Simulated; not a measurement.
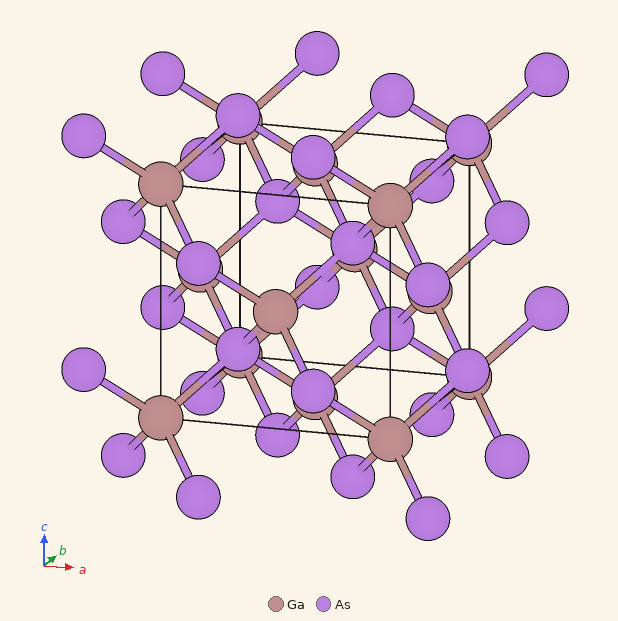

The crystal in a ball-and-stick representation, seen slightly off an axis. The box is the conventional unit cell; atoms on or close to its faces, edges and corners are drawn wherever they repeat. Every bond is drawn to its end, so some atoms lie outside the box.

GaAs, space group F-43m (No. 216), a = 5.75 Å, b = 5.75 Å, c = 5.75 Å, α = 90.00°, β = 90.00°, γ = 90.00°.

Theory: DFT PBE, scalar-relativistic, plane waves, PAW. Numerical settings: a plane-wave cutoff of 420 eV, k-points about 0.20 Å⁻¹ apart, Gaussian smearing of 0.05 eV, no spin polarisation.

Question: Classify it as metallic or gapped, with the value.

Answer: A semiconductor at this level, with a gap of 0.16 eV on the k-mesh (the true edges may lie between mesh points, so the gap can be somewhat smaller).

Question: What is the computed pressure?

Answer: The computed pressure is 0.0 GPa, close to zero.

Origin of the cell: a structure as deposited in the Crystallography Open Database. Earlier steps of the study may have refined or changed the cell and positions. It was run through an electronic-structure code as a DFT input.

Time and hardware: the PBE single point behind this (20 atoms in its input) took 78 s on 4 threads of Intel Xeon 6975P-C (Granite Rapids), with a peak memory of 3.5 GiB. The command was `dft run input.yaml --threads 4 --pin off --max-ram 12288MiB --backend cpu --events-out ev --progress --plain --runs-dir out`. The host was shared, and the program was a development build.
